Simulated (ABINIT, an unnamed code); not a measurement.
## A GW run on Sr3AsN (Pm-3m) in ABINIT, with inputs changed

What do changed inputs do to GW on Sr3AsN (Pm-3m)?

Method: PBEsol and many-body steps on it, plane waves, in ABINIT 10.8.3.

**1. The structure**

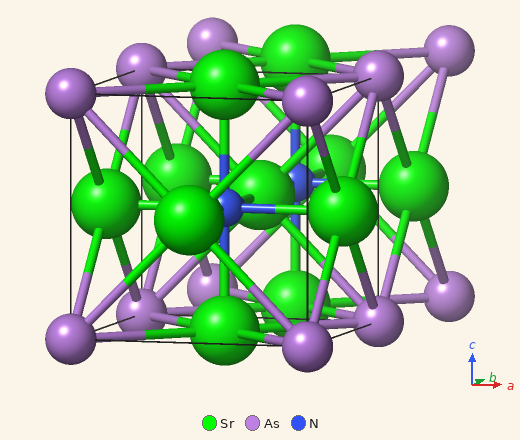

The starting structure, seen slightly off an axis (strontium green, arsenic purple, nitrogen blue). 1×2×1 cells are drawn. Some periodic images of atoms are drawn too.

The cell and positions are those that the Materials Project relaxed with its own functionals (PBE, PBE+U or r2SCAN), kept fixed.

**2. Screening, 2×2×2 mesh, 116 bands, screening to 114.3 eV**

This step: ABINIT 10.8.3; RPA screening on PBEsol, plane waves, norm-conserving pseudopotentials.

The RPA dielectric matrix is built and inverted for each q.

Input file run.abi:

```
acell 3*1.0 Angstrom
rprim 
  5.095669390000 0.000000000000 0.000000000000
  0.000000000000 5.095669390000 0.000000000000
  0.000000000000 0.000000000000 5.095669390000
ntypat 3
znucl 38 33 7
natom 5
typat 1 1 1 2 3
xred 
  0.000000000000 0.500000000000 0.500000000000
  0.500000000000 0.000000000000 0.500000000000
  0.500000000000 0.500000000000 0.000000000000
  0.000000000000 0.000000000000 0.000000000000
  0.500000000000 0.500000000000 0.500000000000
pp_dirpath "pseudos"
pseudos "Sr.upf, As.upf, N.upf"
ecut 44
ngkpt 2 2 2
nshiftk 1
shiftk 0 0 0
kptopt 1
chksymbreak 0
istwfk *1
occopt 1
irdwfk 1
optdriver 3
nband 116
ecuteps 4.2
inclvkb 2
awtr 1
symchi 1
indata_prefix "in"
outdata_prefix "out"
tmpdata_prefix "tmp"
```

Launch:

```bash
$ OMP_NUM_THREADS=1 mpirun -n 4 abinit run.abi > log
```

Log:

```text
.Version 10.8.3 of ABINIT. v10.8.2 released Aug 2026.

 Symmetries : space group Pm -3 m (#221); Bravais cP (primitive cubic)
[... echo of the input left out ...]
== DATASET  1 ==================================================================
-   mpi_nproc: 4, omp_nthreads: 1 (-1 if OMP is not activated)

--- !DatasetInfo
iteration_state: {dtset: 1, }
dimensions: {natom: 5, nkpt: 4, mband: 116, nsppol: 1, nspinor: 1, nspden: 1, mpw: 12533, }
cutoff_energies: {ecut:  44.0, pawecutdg:  -1.0, }
electrons: {nelect:   5.80000000E+01, charge:   0.00000000E+00, occopt:   1.00000000E+00, tsmear:   1.00000000E-02, }

 SCREENING: Calculation of the susceptibility and dielectric matrices

 Based on a program developped by R.W. Godby, V. Olevano, G. Onida, and L. Reining.
 Incorporated in ABINIT by V. Olevano, G.-M. Rignanese, and M. Torrent.
.Using double precision arithmetic ; gwpc =  8

[... cell and pseudopotentials left out ...]
--------------------------------------------------------------------------------

 ==== K-mesh for the wavefunctions ====
 Number of points in the irreducible wedge :     4
[... list of points left out ...]
 Together with 48 symmetry operations and time-reversal symmetry
 yields     8 points in the full Brillouin Zone.

 ==== Q-mesh for the screening function ====
 Number of points in the irreducible wedge :     4
[... list of points left out ...]
 Together with 48 symmetry operations and time-reversal symmetry
 yields     8 points in the full Brillouin Zone.

 setmesh: FFT mesh size selected  =    40x   40x   40
          total number of points  =        64000

 vcoul_init : cutoff-mode = AUXILIARY_FUNCTION
 q-points for optical limit:   1
     1)      0.000010    0.000020    0.000030

- screening: taking advantage of time-reversal symmetry
- Maximum band index for partially occupied states nbvw = 29
- Remaining bands to be divided among processors   nbcw = 87
- Number of bands treated by each node ~21

 Number of electrons calculated from density =   58.0000; Expected =   58.0000
 average of density, n =  0.064957
 r_s =    1.5432
 omega_plasma =   24.5850 [eV]

 calculating chi0 at frequencies [eV] :
  1    0.000000E+00    0.000000E+00
  2    0.000000E+00    2.458496E+01

--------------------------------------------------------------------------------
  q-point number  1        q = ( 0.000000, 0.000000, 0.000000) [r.l.u.]
--------------------------------------------------------------------------------
[... chi0 elements left out ...]
 For q-point:  0.000010 0.000020 0.000030
  dielectric constant = 173.3966
  dielectric constant without local fields = 191.5514

  Average fulfillment of the sum rule on Im[epsilon] for q-point    1 :     48.11  [%]
[... wings left out ...]
  q-point number  2        q = ( 0.500000, 0.000000, 0.000000) [r.l.u.]
--------------------------------------------------------------------------------
[... chi0 elements left out ...]
  Average fulfillment of the sum rule on Im[epsilon] for q-point    2 :     54.01  [%]

 [... 2 further q-points ...]
```

Elapsed: 36 s, on 4 MPI ranks of AMD EPYC 7R32 (Zen 2), shared host; peak memory 1.7 GiB.

Numbers from this step:

| Quantity | Value |
| --- | --- |
| ε∞ with local fields, on this mesh, along the program's q direction | 173.4 |
| the same without local fields | 191.6 |
| plasma frequency | 24.59 eV |
| plane waves in the screening matrix | 365 |

Local fields lower ε∞ by 9 %. The value itself is an artefact of the mesh, where one narrow direct gap carries too much weight.

**3. Base**

The self-energy is evaluated for the states that the input lists, and the levels follow from it, in one-shot runs by the linearised quasiparticle equation.

This step: G0W0 on PBEsol, plane waves, norm-conserving pseudopotentials.

Changes to run.abi since step 2:

```diff
@@ -26,8 +26,15 @@
 irdwfk 1
-optdriver 3
+optdriver 4
 nband 116
+gwcalctyp 0
+ecutsigx 44
+symsigma 1
+nkptgw 1
+kptgw 
+  0.0000000000 0.0000000000 0.0000000000
+bdgw 
+  27 32
 ecuteps 4.2
-inclvkb 2
-awtr 1
-symchi 1
+irdscr 1
+ppmodel 1
 indata_prefix "in"
```

Log:

```text
.Version 10.8.3 of ABINIT. v10.8.2 released Aug 2026.

 Symmetries : space group Pm -3 m (#221); Bravais cP (primitive cubic)
[... echo of the input left out ...]
== DATASET  1 ==================================================================
-   mpi_nproc: 4, omp_nthreads: 1 (-1 if OMP is not activated)

--- !DatasetInfo
iteration_state: {dtset: 1, }
dimensions: {natom: 5, nkpt: 4, mband: 116, nsppol: 1, nspinor: 1, nspden: 1, mpw: 12533, }
cutoff_energies: {ecut:  44.0, pawecutdg:  -1.0, }
electrons: {nelect:   5.80000000E+01, charge:   0.00000000E+00, occopt:   1.00000000E+00, tsmear:   1.00000000E-02, }

 SIGMA: Calculation of the GW corrections

 Based on a program developped by R.W. Godby, V. Olevano, G. Onida, and L. Reining.
 Incorporated in ABINIT by V. Olevano, G.-M. Rignanese, and M. Torrent.
.Using double precision arithmetic ; gwpc =  8

[... cell and pseudopotentials left out ...]
--------------------------------------------------------------------------------

 ==== K-mesh for the wavefunctions ====
 Number of points in the irreducible wedge :     4
[... list of points left out ...]
 Together with 48 symmetry operations and time-reversal symmetry
 yields     8 points in the full Brillouin Zone.

 ==== Q-mesh for screening function ====
 Number of points in the irreducible wedge :     4
[... list of points left out ...]
 Together with 48 symmetry operations and time-reversal symmetry
 yields     8 points in the full Brillouin Zone.

 vcoul_init : cutoff-mode = AUXILIARY_FUNCTION
 q-points for optical limit:   1
     1)      0.000010    0.000020    0.000030
 setmesh: FFT mesh size selected  =    60x   60x   60
          total number of points  =       216000

 Number of electrons calculated from density =   58.0000; Expected =   58.0000
 average of density, n =  0.064957
 r_s =    1.5432
 omega_plasma =   24.5850 [eV]

 === KS Band Gaps ===
  >>>> For spin  1
   Minimum direct gap =   0.4031 [eV], located at k-point      :   0.0000  0.0000  0.0000
   Fundamental gap    =   0.4031 [eV], Top of valence bands at :   0.0000  0.0000  0.0000
                                       Bottom of conduction at :   0.0000  0.0000  0.0000
 SIGMA fundamental parameters:
 PLASMON POLE MODEL  1
 number of plane-waves for SigmaX                12533
 number of plane-waves for SigmaC and W            365
 number of plane-waves for wavefunctions         12533
 number of bands                                   116
 number of independent spin polarizations            1
 number of spinorial components                      1
 number of k-points in IBZ                           4
 number of q-points in IBZ                           4
 number of symmetry operations                      48
 number of k-points in BZ                            8
 number of q-points in BZ                            8
 number of frequencies for dSigma/dE                 9
 frequency step for dSigma/dE [eV]                0.25
 number of omega for Sigma on real axis              0
 max omega for Sigma on real axis  [eV]           0.00
 zcut for avoiding poles [eV]                     0.10

 EPSILON^-1 parameters (SCR file):
 dimension of the eps^-1 matrix on file            365
 dimension of the eps^-1 matrix used               365
 number of plane-waves for wavefunctions         12533
 number of bands                                   116
 number of q-points in IBZ                           4
 number of frequencies                               2
 number of real frequencies                          1
 number of imag frequencies                          1

 matrix elements of self-energy operator (all in [eV])

 Perturbative Calculation

--- !SelfEnergy_ee
iteration_state: {dtset: 1, }
kpoint     : [   0.000,    0.000,    0.000, ]
spin       : 1
KS_gap     :    0.403
QP_gap     :    0.551
Delta_QP_KS:    0.148
data: !SigmaeeData |
     Band     E0 <VxcDFT>   SigX SigC(E0)      Z dSigC/dE  Sig(E)    E-E0       E
       27   6.452 -15.300 -18.259   3.462   0.750  -0.333 -14.923   0.377   6.829
       28   6.452 -15.300 -18.259   3.462   0.750  -0.333 -14.923   0.377   6.829
       29   6.452 -15.300 -18.259   3.462   0.750  -0.333 -14.923   0.377   6.829
       30   6.855  -9.771  -5.438  -3.678   0.802  -0.247  -9.245   0.525   7.380
       31   6.898  -8.375  -3.998  -3.809   0.807  -0.238  -7.916   0.459   7.357
       32   6.898  -8.375  -3.998  -3.809   0.807  -0.238  -7.916   0.459   7.357

== END DATASET(S) ==============================================================
================================================================================

 -outvars: echo values of variables after computation  --------
           etotal      0.0000000000E+00
            nband         116
             nkpt           4
          spgroup         221
 [... the other variables as echoed above ...]

 Calculation completed.
```

Wall time 11 s (4 MPI ranks); peak memory 1.3 GiB.

This step gave:

- G0W0 gap on the points computed: 0.5280 eV
- starting gap on the mesh: 0.4030 eV
- k of the valence top: 0, 0, 0
- k of the conduction bottom: 0, 0, 0
- Z at the valence top: 0.75
- Z at the conduction bottom: 0.807
- least direct G0W0 gap on the computed points: 0.5280 eV

The gap on the mesh goes from 0.40 eV to 0.53 eV, a correction of +0.12 eV.

**4. Broadening of the poles**

Changes to run.abi since step 3:

```diff
@@ -39,2 +39,3 @@
 ppmodel 1
+zcut 0.01 eV
 indata_prefix "in"
```

Log:

```text
.Version 10.8.3 of ABINIT. v10.8.2 released Aug 2026.

 Symmetries : space group Pm -3 m (#221); Bravais cP (primitive cubic)
[... echo of the input left out ...]
== DATASET  1 ==================================================================
-   mpi_nproc: 4, omp_nthreads: 1 (-1 if OMP is not activated)

--- !DatasetInfo
iteration_state: {dtset: 1, }
dimensions: {natom: 5, nkpt: 4, mband: 116, nsppol: 1, nspinor: 1, nspden: 1, mpw: 12533, }
cutoff_energies: {ecut:  44.0, pawecutdg:  -1.0, }
electrons: {nelect:   5.80000000E+01, charge:   0.00000000E+00, occopt:   1.00000000E+00, tsmear:   1.00000000E-02, }

 SIGMA: Calculation of the GW corrections

 Based on a program developped by R.W. Godby, V. Olevano, G. Onida, and L. Reining.
 Incorporated in ABINIT by V. Olevano, G.-M. Rignanese, and M. Torrent.
.Using double precision arithmetic ; gwpc =  8

[... cell and pseudopotentials left out ...]
--------------------------------------------------------------------------------

 ==== K-mesh for the wavefunctions ====
 Number of points in the irreducible wedge :     4
[... list of points left out ...]
 Together with 48 symmetry operations and time-reversal symmetry
 yields     8 points in the full Brillouin Zone.

 ==== Q-mesh for screening function ====
 Number of points in the irreducible wedge :     4
[... list of points left out ...]
 Together with 48 symmetry operations and time-reversal symmetry
 yields     8 points in the full Brillouin Zone.

 vcoul_init : cutoff-mode = AUXILIARY_FUNCTION
 q-points for optical limit:   1
     1)      0.000010    0.000020    0.000030
 setmesh: FFT mesh size selected  =    60x   60x   60
          total number of points  =       216000

 Number of electrons calculated from density =   58.0000; Expected =   58.0000
[...]
number of k-points in BZ                            8
 number of q-points in BZ                            8
 number of frequencies for dSigma/dE                 9
 frequency step for dSigma/dE [eV]                0.25
 number of omega for Sigma on real axis              0
 max omega for Sigma on real axis  [eV]           0.00
 zcut for avoiding poles [eV]                     0.01

 EPSILON^-1 parameters (SCR file):
 dimension of the eps^-1 matrix on file            365
 dimension of the eps^-1 matrix used               365
 number of plane-waves for wavefunctions         12533
 number of bands                                   116
 number of q-points in IBZ                           4
 number of frequencies                               2
 number of real frequencies                          1
 number of imag frequencies                          1

 matrix elements of self-energy operator (all in [eV])

 Perturbative Calculation

--- !SelfEnergy_ee
iteration_state: {dtset: 1, }
kpoint     : [   0.000,    0.000,    0.000, ]
spin       : 1
KS_gap     :    0.403
QP_gap     :    0.551
Delta_QP_KS:    0.148
data: !SigmaeeData |
     Band     E0 <VxcDFT>   SigX SigC(E0)      Z dSigC/dE  Sig(E)    E-E0       E
       27   6.452 -15.300 -18.259   3.462   0.750  -0.333 -14.923   0.377   6.829
       28   6.452 -15.300 -18.259   3.462   0.750  -0.333 -14.923   0.377   6.829
       29   6.452 -15.300 -18.259   3.462   0.750  -0.333 -14.923   0.377   6.829
       30   6.855  -9.771  -5.438  -3.678   0.802  -0.247  -9.245   0.525   7.380
       31   6.898  -8.375  -3.998  -3.809   0.807  -0.238  -7.916   0.459   7.357
       32   6.898  -8.375  -3.998  -3.809   0.807  -0.238  -7.916   0.459   7.357

== END DATASET(S) ==============================================================
================================================================================

 -outvars: echo values of variables after computation  --------
           etotal      0.0000000000E+00
            nband         116
             nkpt           4
          spgroup         221
 [... the other variables as echoed above ...]

 Calculation completed.
```

The job ended after 12 s (4 MPI ranks; peak memory 1.5 GiB; 45 s of CPU time).

This step gave:

| Quantity | Value |
| --- | --- |
| G0W0 gap on the points computed | 0.5280 eV |
| starting gap on the mesh | 0.4030 eV |
| k of the valence top | 0, 0, 0 |
| k of the conduction bottom | 0, 0, 0 |
| Z at the valence top | 0.75 |
| Z at the conduction bottom | 0.807 |
| least direct G0W0 gap on the computed points | 0.5280 eV |

Against G0W0 in ABINIT (2×2×2 mesh, 116 bands, screening to 114.3 eV, Godby-Needs plasmon pole), the gap moves by +0.000 eV.

**5. Contour deformation on a plasmon-pole file**

Changes to run.abi since step 4:

```diff
@@ -28,3 +28,3 @@
 nband 116
-gwcalctyp 0
+gwcalctyp 2
 ecutsigx 44
@@ -38,4 +38,2 @@
 irdscr 1
-ppmodel 1
-zcut 0.01 eV
 indata_prefix "in"
```

Log:

```text
.Version 10.8.3 of ABINIT. v10.8.2 released Aug 2026.

 Symmetries : space group Pm -3 m (#221); Bravais cP (primitive cubic)
================================================================================
 Values of the parameters that define the memory need of the present run
     intxc =       0    ionmov =       0      iscf =       7    lmnmax =       6
     lnmax =       6     mgfft =      60  mpssoang =       3    mqgrid =    3001
     natom =       5  nloc_mem =       1    nspden =       1   nspinor =       1
    nsppol =       1      nsym =      48    n1xccc =    2501    ntypat =       3
    occopt =       1   xclevel =       2
-    mband =         116        mffmem =           1         mkmem =           1
       mpw =       12533          nfft =      216000          nkpt =           4
================================================================================
  Rough estimation (10% accuracy) of disk space for files :
================================================================================

--------------------------------------------------------------------------------
------------- Echo of variables that govern the present computation ------------
--------------------------------------------------------------------------------
 -outvars: echo values of preprocessed input variables --------
            acell      1.8897261259E+00  1.8897261259E+00  1.8897261259E+00 Bohr

             bdgw          27      32
      chksymbreak           0
             ecut      4.40000000E+01 Hartree
          ecuteps      4.20000000E+00 Hartree
         ecutsigx      4.40000000E+01 Hartree
          ecutwfn      4.40000000E+01 Hartree
-          fftalg         312
        gwcalctyp           2
           irdscr           1
           irdwfk           1

[...]
setmesh: FFT mesh size selected  =    60x   60x   60
          total number of points  =       216000

 Number of electrons calculated from density =   58.0000; Expected =   58.0000
 average of density, n =  0.064957
 r_s =    1.5432
 omega_plasma =   24.5850 [eV]

 === KS Band Gaps ===
  >>>> For spin  1
   Minimum direct gap =   0.4031 [eV], located at k-point      :   0.0000  0.0000  0.0000
   Fundamental gap    =   0.4031 [eV], Top of valence bands at :   0.0000  0.0000  0.0000
                                       Bottom of conduction at :   0.0000  0.0000  0.0000
 SIGMA fundamental parameters:
 CONTOUR DEFORMATION
 number of plane-waves for SigmaX                12533
 number of plane-waves for SigmaC and W            365
 number of plane-waves for wavefunctions         12533
 number of bands                                   116
 number of independent spin polarizations            1
 number of spinorial components                      1
 number of k-points in IBZ                           4
 number of q-points in IBZ                           4
 number of symmetry operations                      48
 number of k-points in BZ                            8
 number of q-points in BZ                            8
 number of frequencies for dSigma/dE                 9
 frequency step for dSigma/dE [eV]                0.25
 number of omega for Sigma on real axis              0
 max omega for Sigma on real axis  [eV]           0.00
 zcut for avoiding poles [eV]                     0.10

 EPSILON^-1 parameters (SCR file):
 dimension of the eps^-1 matrix on file            365
 dimension of the eps^-1 matrix used               365
 number of plane-waves for wavefunctions         12533
 number of bands                                   116
 number of q-points in IBZ                           4
 number of frequencies                               2
 number of real frequencies                          1
 number of imag frequencies                          1

 matrix elements of self-energy operator (all in [eV])

 Perturbative Calculation

--- !ERROR
message: |
    Fatal error

--- !ERROR
message: |
    Fatal error

--- from the log ---
Fatal error
```

Run time: 6.8 s. Hardware: 4 MPI ranks; peak memory 1.4 GiB.

The run stopped with an error after 6.8 s.

The fault put into this input: contour deformation on a plasmon-pole file.

**6. The runs together**

Times are wall times on 4 MPI ranks of AMD EPYC 7R32 (Zen 2), shared host, good to a factor of about two. A run's time includes the screening step that it read.

| run | mesh | bands | screening cutoff (eV) | DFT gap (eV) | gap on the mesh (eV) | direct (eV) | ε∞ used | time |
| --- | --- | --- | --- | --- | --- | --- | --- | --- |
| base | 2×2×2 | 116 | 114.3 | 0.403 | 0.528 | 0.528 | 173.40 | 48 s |
| broadening of the poles | 2×2×2 | 116 | 114.3 | 0.403 | 0.528 | 0.528 | 173.40 | 48 s |

**7. Outcome**

- base: 0.528 eV
- broadening of the poles: 0.528 eV
- known limits: not at the basis limit; screening runs away on this mesh; no spin-orbit coupling; coarse k mesh

In words: Broadening of the poles: no change against base (keys changed: zcut). Bands and cutoff are finite, so the gap is not at the basis limit. The miss can reach some tenths of an eV and take either sign; the mesh is an error of its own. In the G0W0 runs levels were corrected at 1 k point alone, so a gap called «on the mesh» is the least over those, and an edge elsewhere would be missed. The 2×2×2 mesh is coarse for this cell, which bears on the long-range parts of exchange and screening. On this mesh the RPA ε∞ passes 90, more than nearly any semiconductor shows; a coarse mesh does this where one point with a narrow direct gap carries much weight. The screening is then too strong, and the G0W0 gap should not be taken as the material's. The many-body steps are scalar-relativistic: spin-orbit coupling is not in them.

[Paths, hosts, dates, memory and timing lines, banners, echoed tables and standing remarks are left out of the program output.]

[Logs are printed without paths, hosts, clocks, repeated set-up lines and the standing remarks that a program may print on its own settings, such as how far it seeks lower states.]

[Runs of the session that timed out or met a known fault of the program may be left out.]

[Hosts, paths, dates, database ids (printed as entryN), source tags and the programs' standing remarks are cut or masked in the printed files.]

[G0W0 gaps are taken among the corrected bands and points alone; a level outside them can change the order at an edge.]

[Where the unnamed code stands beside ABINIT at settings called matched, ABINIT's density can come from a denser mesh and the files from another edition; pairs whose starting gaps differed by over 0.03 eV were left out, so agreement reads better than it is.]
